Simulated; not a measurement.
A series of runs on Zn3SbN3 (Cm).

```xyz
7
Lattice="3.3939 -3.2832 0.0000 3.3939 3.2832 0.0000 -3.2156 0.0000 4.5561" Properties=species:S:1:pos:R:3 pbc="T T T"
Zn    3.9825    0.0000    0.5380
Zn    1.9629   -1.4484    2.3684
Zn    1.9629    1.4484    2.3684
Sb    0.4030    0.0000    0.0110
N     3.6280    1.7435    1.3663
N     3.6280   -1.7435    1.3663
N     2.1311    0.0000    3.7004
```

The cell and positions are those that the Materials Project relaxed with its own functionals (PBE, PBE+U or r2SCAN), kept fixed. Spin-orbit coupling is left out unless a run names it.

Gaps on one mesh (4×4×4 mesh, 423 empty bands, screening to 150 eV, PAW set soft_1 files) as the start is changed. Program: an electronic-structure code.

| run | U (eV) | start gap (eV) | G0W0 gap (eV) |
| --- | --- | --- | --- |
| PBE | 0 | 1.432 | 2.140 |
| PBE+U(Zn-d,2) | 2 | 1.484 | 2.152 |
| PBE+U(Zn-d,10) | 10 | 1.604 | 2.226 |

**Question.** Fit the last column against U by a straight line and predict the withheld run, PBE+U(Zn-d,8) (U = 8). How good is the prediction?

Least squares: the means are x = 4 and y = 2.173 eV; Σ(x − x̄)(y − ȳ) = 0.4904 and Σ(x − x̄)² = 56, so the slope is 0.008757.

G0W0: 2.138 +0.00876 x eV, with an r.m.s. residual of 0.003 eV. It predicts 2.208 eV; the run gave 2.207 eV, a miss of −0.001 eV, 1 % of the range of the series. The prediction is good.

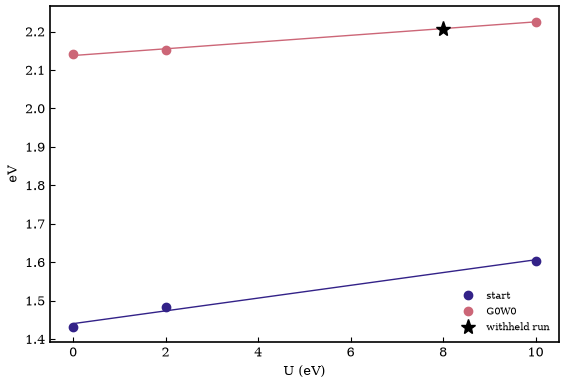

The fit and the withheld run.

The slopes are 0.017 (start) and 0.009 (G0W0) eV per unit.

Limits: not at the basis limit; d shell near the gap, gap tends to lie low; no spin-orbit coupling.

Measured cost of this study's runs, whether or not they are used above (G0W0, Zn3SbN3, 7 atoms, k-mesh 4×4×4, cutoff 420 eV, 423 empty bands, screening cutoff 150 eV, contour deformation), all on 1 × NVIDIA H100 80GB HBM3 (shared by up to 6 runs) with 2 threads of AMD EPYC 7R13 (Zen 3), shared host:

| level | runs | wall time |
| --- | --- | --- |
| PBE | 1 | 53 s |
| PBE+U | 3 | 57 s to 1.7 min each |

[Paths, hosts, dates, memory and timing lines, banners, echoed tables and standing remarks are left out of the program output.]

[Logs are printed without paths, hosts, clocks, repeated set-up lines and the standing remarks that a program may print on its own settings, such as how far it seeks lower states.]

[Runs of the session that timed out or met a known fault of the program may be left out.]

[Cells called generated may have been cut or substituted from an entry of the Crystallography Open Database or the Materials Project.]

[Hosts, paths, dates, database ids (printed as entryN), source tags and the programs' standing remarks are cut or masked in the printed files.]
